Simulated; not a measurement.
# AlN: biaxial against axial strain, part 2 of 3

The task, for AlN: strain the cell in the xy plane and along z independently.

DFT r2SCAN, scalar-relativistic, plane waves, PAW. Earlier steps stand in the parts before.

### Step 10. At p = 0.030, q = 0.000

Input file input.yaml:

```yaml
crystal:
  lattice:
    - [3.2043322161, 0.0, 0.0]
    - [-1.6021661081, 2.7750331013, 0.0]
    - [0.0, 0.0, 4.978]
  atoms:
    - { symbol: Al, position: [0.3333333333, 0.6666666667, 0.0] }
    - { symbol: Al, position: [0.6666666667, 0.3333333333, 0.5] }
    - { symbol: "N", position: [0.3333333333, 0.6666666667, 0.385] }
    - { symbol: "N", position: [0.6666666667, 0.3333333333, 0.885] }
basis:
  ecutwfc: 500
kpoints:
  mp_grid: { grid: [12, 12, 6] }
hamiltonian:
  xc: r2scan
scf:
  occupations: { method: gaussian, width: 0.05 }
output:
  forces: true
  stress: true
  eigenvalues: true
  write_density: true
  write_potential: true
  elf: true
  volumetric_format: npy
```

Command:

```console
dft run input.yaml --threads 1 --pin off --max-ram 2560MiB --backend cpu --events-out ev --progress --plain --runs-dir out
```

Output (excerpt; [...] marks lines left out):

```text
[...]
SCF converged after 6 iterations
Free energy (F): -1856.839507 eV
[...]
E sigma→0 (E₀):  -1856.839507 eV
Fermi energy:    8.531857 eV
[...]
--- Forces (eV/Å), atoms counted from 1 ---
  atom   1  Al     0.00000000    -0.00000000    -0.06367626
  atom   2  Al     0.00000000     0.00000000    -0.06367626
  atom   3  N     -0.00000000     0.00000000     0.06381654
  atom   4  N      0.00000000    -0.00000000     0.06381654
[...]
--- Stress (GPa, compression-positive) ---
      -15.108745       0.000000      -0.000000
        0.000000     -15.108745      -0.000000
       -0.000000      -0.000000      -5.229182
  P = ⅓ Tr σ = -11.8156 GPa (-118.156 kbar)
--- Band table (eV; the first three rows and the last of 76) ---
  k-point 0: bands = ["-9.3266", "-7.2724", "0.5976", "5.3017", "5.3017", "6.0401", "6.0401", "6.4364", "10.6273", "12.9910", "17.5612", "17.5963"]
[...]
```

It took 10 s on 1 thread of Intel Xeon Platinum 8259CL at 2.50GHz (Skylake/Cascade Lake), shared host; peak memory 0.49 GiB.

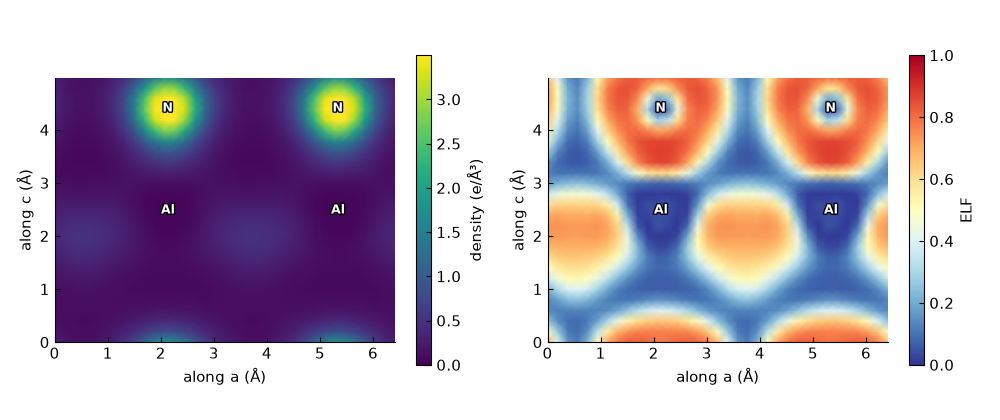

Density (left) and ELF (right) in a lattice plane of the grid's cell (edges 3.20 and 4.98 Å, at 0.333 of the third edge), which holds Al and N. Only atoms in the plane are labelled. Both are smooth fields of the valence electrons: close to the nuclei they are not physical.

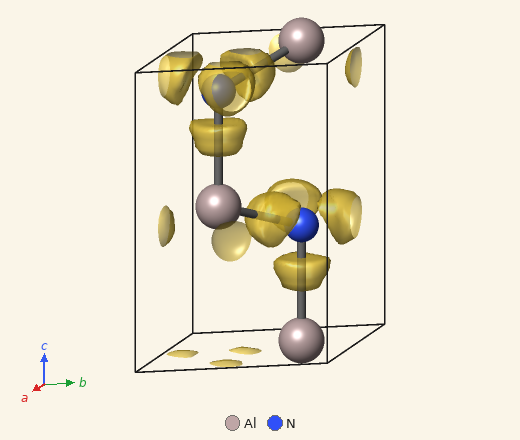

Surface of ELF = 0.83, drawn in one cell.

Maxima of ELF outside the ion cores: 0.89 on the N–Al line, 0.8 Å from N.

### Step 11. Point p = 0.030, q = 0.030

input.yaml, as its differences from that of step 10:

```diff
@@ -4,3 +4,3 @@
     - [-1.6021661081, 2.7750331013, 0.0]
-    - [0.0, 0.0, 4.978]
+    - [0.0, 0.0, 5.12734]
   atoms:
```

Command:

```console
dft run input.yaml --threads 1 --pin off --max-ram 2560MiB --backend cpu --events-out ev --progress --plain --runs-dir out
```

Output (excerpt; [...] marks lines left out):

```text
[...]
SCF converged after 6 iterations
Free energy (F): -1856.750273 eV
[...]
E sigma→0 (E₀):  -1856.750273 eV
Fermi energy:    8.062589 eV
[...]
--- Forces (eV/Å), atoms counted from 1 ---
  atom   1  Al    -0.00000000    -0.00000000     0.18962214
  atom   2  Al     0.00000000     0.00000000     0.18962214
  atom   3  N     -0.00000000    -0.00000000    -0.18958230
  atom   4  N      0.00000000     0.00000000    -0.18958230
[...]
--- Stress (GPa, compression-positive) ---
      -16.334783       0.000000       0.000000
        0.000000     -16.334783       0.000000
        0.000000       0.000000     -15.883292
  P = ⅓ Tr σ = -16.1843 GPa (-161.843 kbar)
--- Band table (eV; the first three rows and the last of 76) ---
  k-point 0: bands = ["-9.4508", "-7.6013", "0.3611", "5.1292", "5.1292", "5.7732", "5.7732", "6.0613", "10.0638", "12.6997", "16.8792", "17.3484"]
[...]
```

Wall time 10 s (1 thread of Intel Xeon Platinum 8259CL at 2.50GHz (Skylake/Cascade Lake), shared host); peak memory 0.49 GiB.

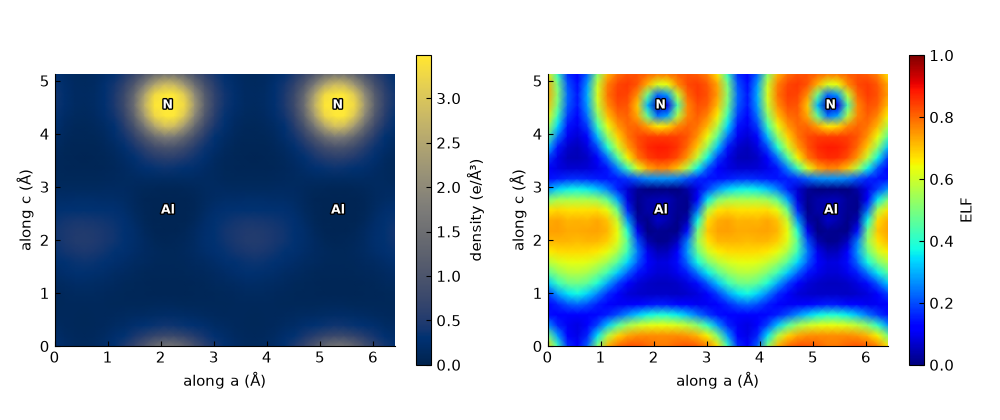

Density (left) and ELF (right) in a lattice plane of the grid's cell (edges 3.20 and 5.13 Å, at 0.333 of the third edge), which holds Al and N. Only atoms in the plane are labelled. Both are smooth fields of the valence electrons: close to the nuclei they are not physical.

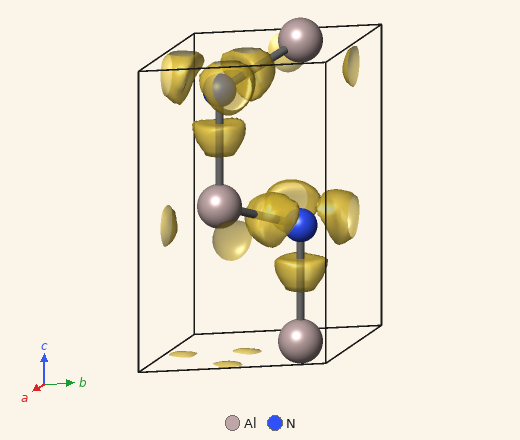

Surface of ELF = 0.83, drawn in one cell.

Maxima of ELF outside the ion cores: 0.89 on the N–Al line, 0.8 Å from N.

### Step 12. p = -0.030, q = -0.015

input.yaml, as its differences from that of step 11:

```diff
@@ -2,5 +2,5 @@
   lattice:
-    - [3.2043322161, 0.0, 0.0]
-    - [-1.6021661081, 2.7750331013, 0.0]
-    - [0.0, 0.0, 5.12734]
+    - [3.017672087, 0.0, 0.0]
+    - [-1.5088360435, 2.6133806877, 0.0]
+    - [0.0, 0.0, 4.90333]
   atoms:
@@ -22,5 +22 @@
   eigenvalues: true
-  write_density: true
-  write_potential: true
-  elf: true
-  volumetric_format: npy
```

Command:

```console
dft run input.yaml --threads 1 --pin off --max-ram 2560MiB --backend cpu --events-out ev --progress --plain --runs-dir out
```

Output (excerpt; [...] marks lines left out):

```text
[...]
SCF converged after 6 iterations
Free energy (F): -1856.795085 eV
[...]
E sigma→0 (E₀):  -1856.795085 eV
Fermi energy:    10.506579 eV
[...]
--- Forces (eV/Å), atoms counted from 1 ---
  atom   1  Al     0.00000000     0.00000000     0.42598076
  atom   2  Al     0.00000000     0.00000000     0.42598076
  atom   3  N     -0.00000000     0.00000000    -0.42588882
  atom   4  N      0.00000000     0.00000000    -0.42588882
[...]
--- Stress (GPa, compression-positive) ---
       21.943236       0.000000       0.000000
        0.000000      21.943236       0.000000
        0.000000       0.000000      10.523364
  P = ⅓ Tr σ = 18.1366 GPa (181.366 kbar)
--- Band table (eV; the first three rows and the last of 76) ---
  k-point 0: bands = ["-8.7090", "-6.4283", "1.2915", "6.8401", "6.8401", "7.4784", "7.4784", "7.7290", "13.2842", "16.1035", "19.9527", "20.4732"]
[...]
```

Run time: 6.4 s. Hardware: 1 thread of Intel Xeon Platinum 8259CL at 2.50GHz (Skylake/Cascade Lake), shared host; peak memory 0.48 GiB.

### Step 13. Point p = -0.030, q = 0.015

input.yaml, as its differences from that of step 12:

```diff
@@ -4,3 +4,3 @@
     - [-1.5088360435, 2.6133806877, 0.0]
-    - [0.0, 0.0, 4.90333]
+    - [0.0, 0.0, 5.05267]
   atoms:
```

Command:

```console
dft run input.yaml --threads 1 --pin off --max-ram 2560MiB --backend cpu --events-out ev --progress --plain --runs-dir out
```

Output (excerpt; [...] marks lines left out):

```text
[...]
SCF converged after 7 iterations
Free energy (F): -1856.816650 eV
[...]
E sigma→0 (E₀):  -1856.816650 eV
Fermi energy:    9.929725 eV
[...]
--- Forces (eV/Å), atoms counted from 1 ---
  atom   1  Al     0.00000000     0.00000000     0.71672992
  atom   2  Al     0.00000000     0.00000000     0.71672992
  atom   3  N     -0.00000000     0.00000000    -0.71653044
  atom   4  N     -0.00000000    -0.00000000    -0.71653044
[...]
--- Stress (GPa, compression-positive) ---
       19.033042       0.000000       0.000000
        0.000000      19.033042       0.000000
        0.000000       0.000000      -4.105479
  P = ⅓ Tr σ = 11.3202 GPa (113.202 kbar)
--- Band table (eV; the first three rows and the last of 76) ---
  k-point 0: bands = ["-8.8570", "-6.8079", "1.0266", "6.6374", "6.6374", "7.1888", "7.1888", "7.2709", "12.5886", "15.7946", "19.1944", "20.2172"]
[...]
```

It took 7.2 s on 1 thread of Intel Xeon Platinum 8259CL at 2.50GHz (Skylake/Cascade Lake), shared host; peak memory 0.49 GiB.

### Step 14. At p = -0.015, q = -0.030

input.yaml, as its differences from that of step 13:

```diff
@@ -2,5 +2,5 @@
   lattice:
-    - [3.017672087, 0.0, 0.0]
-    - [-1.5088360435, 2.6133806877, 0.0]
-    - [0.0, 0.0, 5.05267]
+    - [3.0643371193, 0.0, 0.0]
+    - [-1.5321685597, 2.6537937911, 0.0]
+    - [0.0, 0.0, 4.82866]
   atoms:
```

Command:

```console
dft run input.yaml --threads 1 --pin off --max-ram 2560MiB --backend cpu --events-out ev --progress --plain --runs-dir out
```

Output (excerpt; [...] marks lines left out):

```text
[...]
SCF converged after 7 iterations
Free energy (F): -1856.871557 eV
[...]
E sigma→0 (E₀):  -1856.871557 eV
Fermi energy:    10.335420 eV
[...]
--- Forces (eV/Å), atoms counted from 1 ---
  atom   1  Al     0.00000000    -0.00000000    -0.04285809
  atom   2  Al    -0.00000000     0.00000000    -0.04285809
  atom   3  N      0.00000000     0.00000000     0.04298070
  atom   4  N      0.00000000    -0.00000000     0.04298070
[...]
--- Stress (GPa, compression-positive) ---
       12.046577      -0.000000       0.000000
       -0.000000      12.046577       0.000000
        0.000000       0.000000      16.071138
  P = ⅓ Tr σ = 13.3881 GPa (133.881 kbar)
--- Band table (eV; the first three rows and the last of 76) ---
  k-point 0: bands = ["-8.7840", "-6.4090", "1.2815", "6.5506", "6.5506", "7.2776", "7.2776", "7.6758", "12.9950", "15.4713", "19.7931", "19.8758"]
[...]
```

Wall time 6.8 s (1 thread of Intel Xeon Platinum 8259CL at 2.50GHz (Skylake/Cascade Lake), shared host); peak memory 0.49 GiB.

### Step 15. At p = -0.015, q = 0.000

input.yaml, as its differences from that of step 14:

```diff
@@ -4,3 +4,3 @@
     - [-1.5321685597, 2.6537937911, 0.0]
-    - [0.0, 0.0, 4.82866]
+    - [0.0, 0.0, 4.978]
   atoms:
```

Command:

```console
dft run input.yaml --threads 1 --pin off --max-ram 2560MiB --backend cpu --events-out ev --progress --plain --runs-dir out
```

Output (excerpt; [...] marks lines left out):

```text
Warning: RAYON_NUM_THREADS=1 ignored (pool sized by the plan → 1); use --threads N
[...]
[... 4 set-up lines as earlier in the session ...]
[...]
Crystal: 4 atoms, lattice volume = 40.482 Å³
[...]
  atom   3  N      0.00000000     0.00000000    -0.37480134
  atom   4  N     -0.00000000    -0.00000000    -0.37480134
[...]
--- Stress (GPa, compression-positive) ---
        9.392137       0.000000       0.000000
        0.000000       9.392137       0.000000
        0.000000       0.000000       0.470873
  P = ⅓ Tr σ = 6.4184 GPa (64.184 kbar)
--- Band table (eV; the first three rows and the last of 76) ---
  k-point 0: bands = ["-8.9276", "-6.7905", "1.0083", "6.3525", "6.3525", "6.9827", "6.9827", "7.2286", "12.3443", "15.1559", "19.0396", "19.6134"]
[...]
```

Wall time 6.9 s (1 thread of Intel Xeon Platinum 8259CL at 2.50GHz (Skylake/Cascade Lake), shared host); peak memory 0.5 GiB.

### Step 16. Point p = -0.015, q = 0.030

input.yaml, as its differences from that of step 15:

```diff
@@ -4,3 +4,3 @@
     - [-1.5321685597, 2.6537937911, 0.0]
-    - [0.0, 0.0, 4.978]
+    - [0.0, 0.0, 5.12734]
   atoms:
```

Command:

```console
dft run input.yaml --threads 1 --pin off --max-ram 2560MiB --backend cpu --events-out ev --progress --plain --runs-dir out
```

Output (excerpt; [...] marks lines left out):

```text
[...]
SCF converged after 7 iterations
Free energy (F): -1856.886741 eV
[...]
E sigma→0 (E₀):  -1856.886741 eV
Fermi energy:    9.241461 eV
[...]
--- Forces (eV/Å), atoms counted from 1 ---
  atom   1  Al    -0.00000000    -0.00000000     0.58444156
  atom   2  Al    -0.00000000     0.00000000     0.58444156
  atom   3  N     -0.00000000     0.00000000    -0.58429737
  atom   4  N      0.00000000    -0.00000000    -0.58429737
[...]
--- Stress (GPa, compression-positive) ---
        7.147611       0.000000      -0.000000
        0.000000       7.147611      -0.000000
       -0.000000      -0.000000     -11.943887
  P = ⅓ Tr σ = 0.7838 GPa (7.838 kbar)
--- Band table (eV; the first three rows and the last of 76) ---
  k-point 0: bands = ["-9.0679", "-7.1480", "0.7598", "6.1601", "6.1601", "6.7056", "6.7056", "6.7990", "11.6839", "14.8572", "18.3115", "19.3640"]
[...]
```

It took 7.4 s on 1 thread of Intel Xeon Platinum 8259CL at 2.50GHz (Skylake/Cascade Lake), shared host; peak memory 0.5 GiB.

### Step 17. At p = 0.000, q = -0.015

input.yaml, as its differences from that of step 16:

```diff
@@ -2,5 +2,5 @@
   lattice:
-    - [3.0643371193, 0.0, 0.0]
-    - [-1.5321685597, 2.6537937911, 0.0]
-    - [0.0, 0.0, 5.12734]
+    - [3.1110021516, 0.0, 0.0]
+    - [-1.5555010758, 2.6942068945, 0.0]
+    - [0.0, 0.0, 4.90333]
   atoms:
```

Command:

```console
dft run input.yaml --threads 1 --pin off --max-ram 2560MiB --backend cpu --events-out ev --progress --plain --runs-dir out
```

Output (excerpt; [...] marks lines left out):

```text
Warning: RAYON_NUM_THREADS=1 ignored (pool sized by the plan → 1); use --threads N
[...]
[... 4 set-up lines as earlier in the session ...]
[...]
Crystal: 4 atoms, lattice volume = 41.098 Å³
[...]
  atom   3  N     -0.00000000     0.00000000    -0.00660714
  atom   4  N      0.00000000    -0.00000000    -0.00660714
[...]
--- Stress (GPa, compression-positive) ---
        0.972318      -0.000000      -0.000000
       -0.000000       0.972318      -0.000000
       -0.000000      -0.000000       5.383425
  P = ⅓ Tr σ = 2.4427 GPa (24.427 kbar)
--- Band table (eV; the first three rows and the last of 76) ---
  k-point 0: bands = ["-8.9974", "-6.7727", "0.9974", "6.0801", "6.0801", "6.7954", "6.7954", "7.1736", "12.0693", "14.5549", "18.8935", "19.0422"]
[...]
```

Run time: 6.6 s. Hardware: 1 thread of Intel Xeon Platinum 8259CL at 2.50GHz (Skylake/Cascade Lake), shared host; peak memory 0.49 GiB.

### Step 18. p = 0.000, q = 0.015

input.yaml, as its differences from that of step 17:

```diff
@@ -4,3 +4,3 @@
     - [-1.5555010758, 2.6942068945, 0.0]
-    - [0.0, 0.0, 4.90333]
+    - [0.0, 0.0, 5.05267]
   atoms:
```

Command:

```console
dft run input.yaml --threads 1 --pin off --max-ram 2560MiB --backend cpu --events-out ev --progress --plain --runs-dir out
```

Output (excerpt; [...] marks lines left out):

```text
[...]
SCF converged after 7 iterations
Free energy (F): -1856.948284 eV
[...]
E sigma→0 (E₀):  -1856.948284 eV
Fermi energy:    9.101785 eV
[...]
--- Forces (eV/Å), atoms counted from 1 ---
  atom   1  Al     0.00000000    -0.00000000     0.32939822
  atom   2  Al    -0.00000000     0.00000000     0.32939822
  atom   3  N     -0.00000000     0.00000000    -0.32923978
  atom   4  N      0.00000000    -0.00000000    -0.32923978
[...]
--- Stress (GPa, compression-positive) ---
       -1.063292       0.000000      -0.000000
       -0.000000      -1.063292      -0.000000
       -0.000000      -0.000000      -7.865192
  P = ⅓ Tr σ = -3.3306 GPa (-33.306 kbar)
--- Band table (eV; the first three rows and the last of 76) ---
  k-point 0: bands = ["-9.1334", "-7.1317", "0.7414", "5.8920", "5.8920", "6.5132", "6.5132", "6.7546", "11.4490", "14.2510", "18.1694", "18.7869"]
[...]
```

Run time: 7.4 s. Hardware: 1 thread of Intel Xeon Platinum 8259CL at 2.50GHz (Skylake/Cascade Lake), shared host; peak memory 0.5 GiB.

(Continued in part 3 of 3.)
